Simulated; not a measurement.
Single-point calculation, with input and output: Mn2MoB4 (part 1 of 2)

The run: single-point calculation of Mn2MoB4 (Immm, 7 atoms in the cell). Method and program: DFT r2SCAN, scalar-relativistic, plane waves, PAW, spin-polarised.

The structure derives from a Materials Project entry. Figures and captions count atoms from 1; the log counts them from 0 in places.

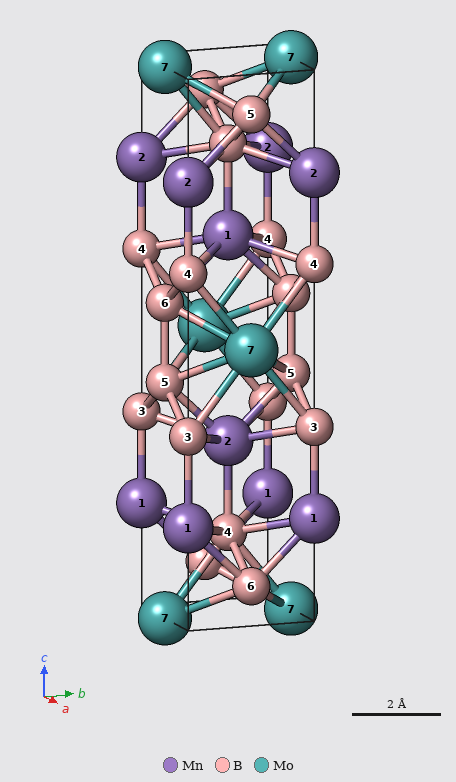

Fig. 1: The structure (ball-and-stick view of the cell 2 times as large as that of the calculation, set on its symmetry axes, seen slightly off an axis; atoms are numbered from 1 in the order of the input). An atom can appear more than once, as a periodic image.

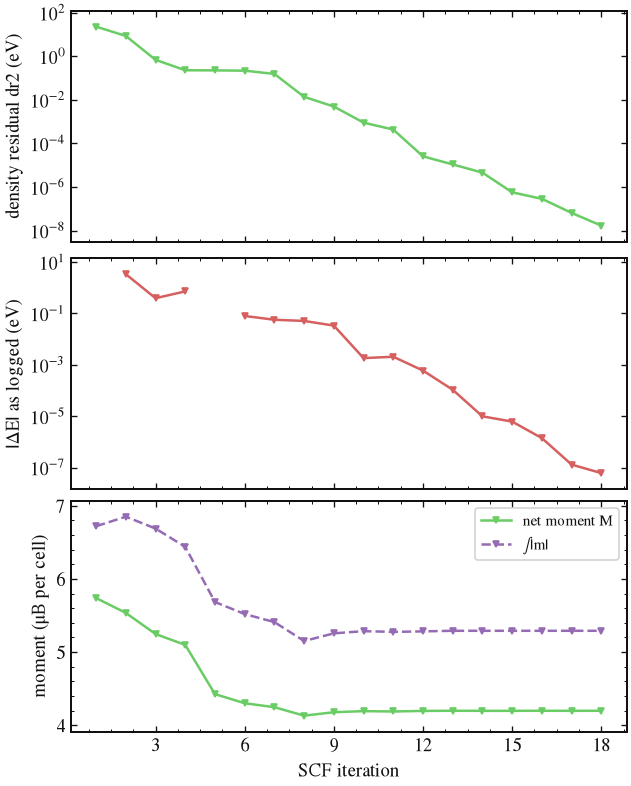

Fig. 2: Convergence of the self-consistent field: density residual dr2, size of the energy change and magnetic moment against the SCF iteration. The residual falls at every step. The net moment goes from 5.7 to 4.2 μB per cell.

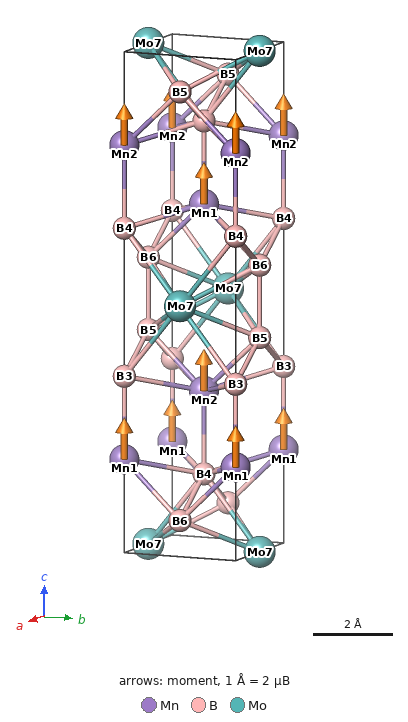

Fig. 3: Magnetic moments of the sites as orange arrows (ball-and-stick view of the cell 2 times as large as that of the calculation, set on its symmetry axes, seen slightly off an axis; atoms are numbered from 1 in the order of the input); small moments hardly show. The run is collinear, so the axis drawn is arbitrary. Site moments: Mn1, Mn2 (2.17 μB); Mo7 (−0.08 μB); B3, B4 (−0.08 μB). They are counted near the atoms and needn't add up to the moment of the cell.

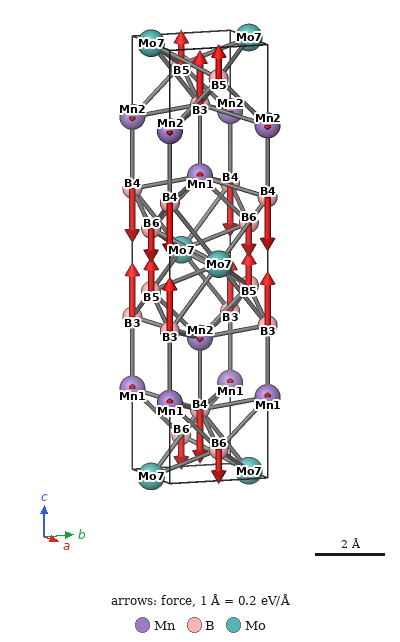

Fig. 4: Forces on the atoms as red arrows (ball-and-stick view of the cell 2 times as large as that of the calculation, set on its symmetry axes, seen slightly off an axis; atoms are numbered from 1 in the order of the input). The largest act on B3, B4 (0.32 eV/Å); B5, B6 (0.21 eV/Å). The geometry is not a stationary point of this energy.

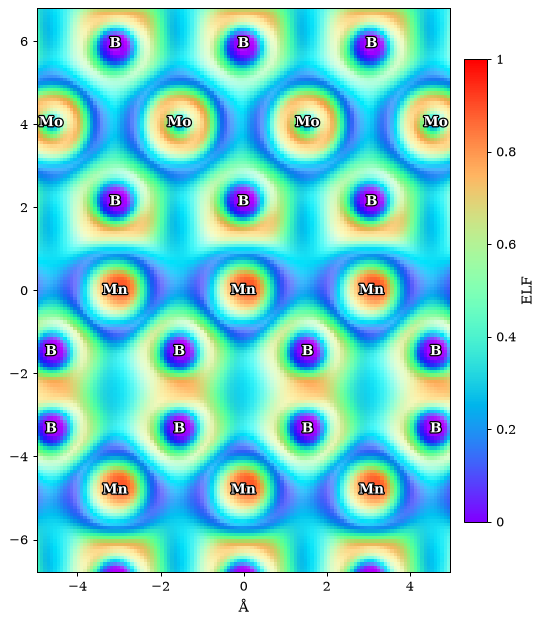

Fig. 5: ELF on the (100) plane of the conventional cell. The section cuts through Mn, B and Mo sites. Mn–B (2.14 Å): the ELF is about 0.35 at the midpoint. B–Mo (2.45 Å): the ELF is about 0.25 at the midpoint. The strong features right at Mn and Mo lie inside the PAW spheres (semicore, d or f shells) and say nothing about bonding. In a PAW calculation such maps are meaningful between the atoms, not at the nuclei.

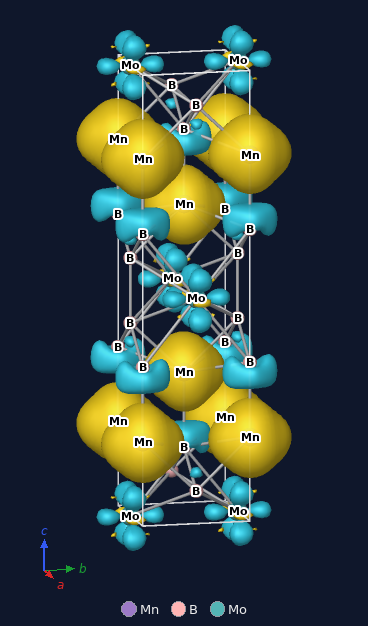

Fig. 6: Isosurfaces of the magnetisation density (up minus down) at +0.04 (yellow) and −0.04 e/Å³ (cyan), seen slightly off an axis. Sticks mark near contacts. The outline is the cell set on symmetry axes. The cell of the calculation (7 atoms) carries 4.2 μB net.

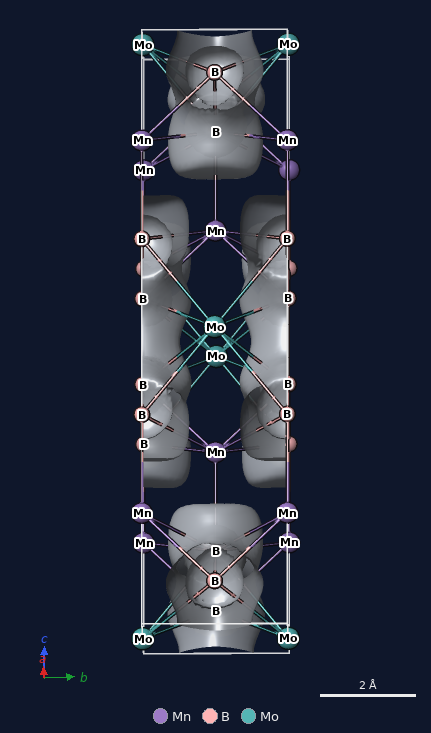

Fig. 7: Isosurface of the ELF at 0.55 (grey), seen at an oblique angle. Only the valence region is drawn (cores and ρ < 0.01 e/Å³ removed). Sticks mark near contacts. The outline is the cell set on symmetry axes. Values along the shortest contacts: B–B (1.80 Å): the ELF peaks at about 0.80 between the atoms (a shared electron pair). Mn–B (2.13 Å): the ELF is about 0.30 at the midpoint.

The input and output of the run follow.

Input file:
```yaml
crystal:
  lattice:
    - [3.020854, 0.0, 0.0]
    - [0.0, -3.087334, 0.0]
    - [-1.510427, 1.543667, -6.442368]
  atoms:
    - { symbol: Mn, position: [0.813509, 0.813509, 0.627018], spin: 4.0 }
    - { symbol: Mn, position: [0.186491, 0.186491, 0.372982], spin: 4.0 }
    - { symbol: B, position: [0.647736, 0.647736, 0.295472] }
    - { symbol: B, position: [0.352264, 0.352264, 0.704528] }
    - { symbol: B, position: [0.072194, 0.572194, 0.144388] }
    - { symbol: B, position: [0.927806, 0.427806, 0.855612] }
    - { symbol: Mo, position: [0.5, 0.0, 0.0] }
magnetization:
  spin_polarized: true
basis:
  ecutwfc: 500
  fft_grid_basis: typed
kpoints:
  mp_grid: { grid: [12, 12, 12] }
hamiltonian:
  xc: r2scan
  pseudopotentials: { kind: paw }
scf:
  occupations: { method: gaussian, width: 0.05 }
output:
  forces: true
  stress: true
  eigenvalues: true
  bader: true
  write_density: true
  volumetric_format: npy
  populations: true
  elf: true
```

Launch command:
```bash
dft run input.yaml --threads 2 --pin off --max-ram 4096MiB --backend cpu --events-out ev --progress --plain --runs-dir out
```

What the program printed:
```
Engine: dft, aarch64-unknown-linux-gnu
Pseudopotentials: kind: paw
Pseudopotential: Mn, paw, valence charge 15, recommended cutoff 500 eV (meta_gga), Mn.paw
Pseudopotential: B, paw, valence charge 3, recommended cutoff 500 eV (meta_gga), B.paw
Pseudopotential: Mo, paw, valence charge 14, recommended cutoff 500 eV (meta_gga), Mo.paw
Functional definition: r2SCAN
  parameter k0 = 0.174
  parameter k1 = 0.065
  parameter a1 = 4.9479
  exchange = r2scan_x(k0 = k0, k1 = k1, a1 = a1)
  correlation = r2scan_c
Crystal: 7 atoms, lattice volume = 60.084 Å³
Basis set: ecut = 500 eV, 1539 PW (Γ), exchange–correlation on 96×96×200 points (64 copies of the dense FFT grid, shifted against one another)
Bands: 39, of which v1, the nominal top of the filled ones, is band 28 counted from 1 (27 counted from 0)
Symmetry: 8 space group operations
Space group: Immm (ITA 71), of the structure as read, at distance tolerance 3.9e-5 Å
Magnetic group: BNS 71.533 (UNI 631), of the structure as read, at distance tolerance 3.9e-5 Å
k-points: 280 of 1728
Non-local potential: Mn, projectors of the file, l = 0: 3, l = 1: 2, l = 2: 3, l = 3: 1
Non-local potential: B, projectors of the file, l = 0: 2, l = 1: 2, l = 2: 1
Non-local potential: Mo, projectors of the file, l = 0: 3, l = 1: 2, l = 2: 2, l = 3: 1
PAW form: soft (Blöchl's): semilocal exchange-correlation on the pseudo side does not see the compensation charge
PAW frozen core: Mn, regenerated for the run's functional (the file was generated under x = pbe(κ = 0.804, μ = 0.2195149727645171), c = pbe(β = 0.06672455060314922))
PAW frozen core: B, regenerated for the run's functional (the file was generated under x = pbe(κ = 0.804, μ = 0.2195149727645171), c = pbe(β = 0.06672455060314922))
PAW frozen core: Mo, regenerated for the run's functional (the file was generated under x = pbe(κ = 0.804, μ = 0.2195149727645171), c = pbe(β = 0.06672455060314922))
PAW one-centre angular grid: Mn, 590 points (default); XC on 160 Gauss nodes
PAW one-centre angular grid: B, 302 points (default); XC on 160 Gauss nodes
PAW one-centre angular grid: Mo, 590 points (default); XC on 160 Gauss nodes
Initial density: superposition of atomic densities (chi_scale 0.1, normalization cell)
Starting moments: Σ|m| = 8 μB on 2 of 7 sites
Initial wavefunctions: pseudopotential atomic-orbital guess
Functional: x = r2scan, c = r2scan; τ floored in thin density (d = 2e-4 eV/Å³)
```

The run behind this (7 atoms in its input) took 6.3 min of wall time on 2 threads of Arm Neoverse N1, with a peak memory of 1.4 GiB. The host was shared, and the program was a development build.
